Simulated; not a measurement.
# Band structure of TiS₂

A single layer of TiS₂ with a hexagonal cell, 2.8 Å from its lowest to its highest nuclei; a = 3.412 Å in the plane. The plot shows bands calculated with the PBE functional (a plane-wave cutoff of 420 eV and 18 × 18 × 1 k-points). Zero is the top of the valence band.

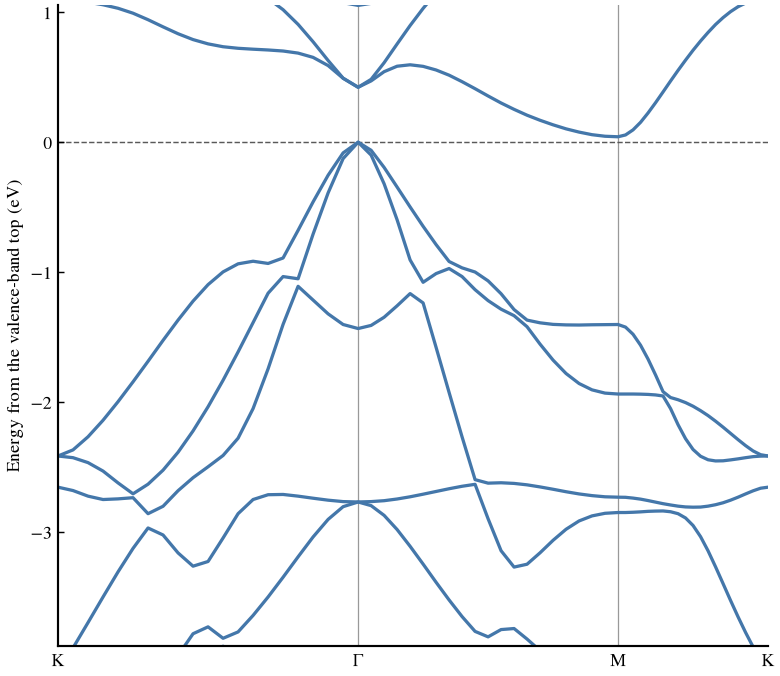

On the lines shown, the highest filled state is at Γ, the lowest empty one at M. The gap between them is 0.04 eV and indirect; the smallest vertical gap is 0.42 eV, at Γ.

| point | highest filled (eV) | lowest empty (eV) | difference (eV) |
| --- | --- | --- | --- |
| K | −2.42 | 1.10 | 3.52 |
| Γ | 0.00 | 0.42 | 0.42 |
| M | −1.40 | 0.04 | 1.45 |

Some of these levels lie outside the frame of the plot.

Run time: 5.1 s on 4 threads of Arm Neoverse V2, shared host (SCF, bands and DOS, PBE, TiS2, 3 atoms, k-mesh 18×18×1, cutoff 420 eV).
